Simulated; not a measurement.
# LiCl and RbCl: how the bands change down the column

LiCl and RbCl in one structure type (Fm3̄m), both calculated with the PBE functional. They differ in one element alone, Li and Rb, which stand in one column of the periodic table. Each panel has its zero at its own valence-band top.

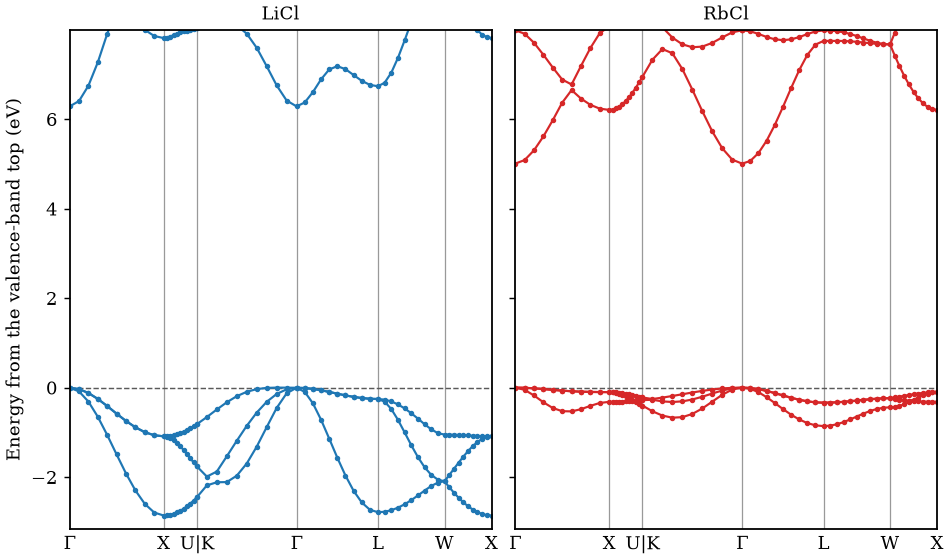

| compound | a (Å) | gap on the path (eV) | kind | valence top | conduction bottom |
| --- | --- | --- | --- | --- | --- |
| LiCl | 5.14 | 6.28 | nearly direct | between Γ and K (about 20 % of the way from Γ) | Γ |
| RbCl | 6.58 | 5.00 | direct | Γ | Γ |

From LiCl to RbCl the gap falls, from 6.28 to 5.00 eV. LiCl is nearly direct and RbCl is direct.

Run times and hardware (SCF and bands, PBE, 2 atoms, cutoff 420 eV), all on 1 × NVIDIA GB200 (shared by up to 2 runs) with 24 threads of Arm Neoverse V2, shared host:

| formula | k-mesh | wall time |
| --- | --- | --- |
| LiCl | 8×8×8 | 0.97 s |
| RbCl | 6×6×6 | 1.8 s |
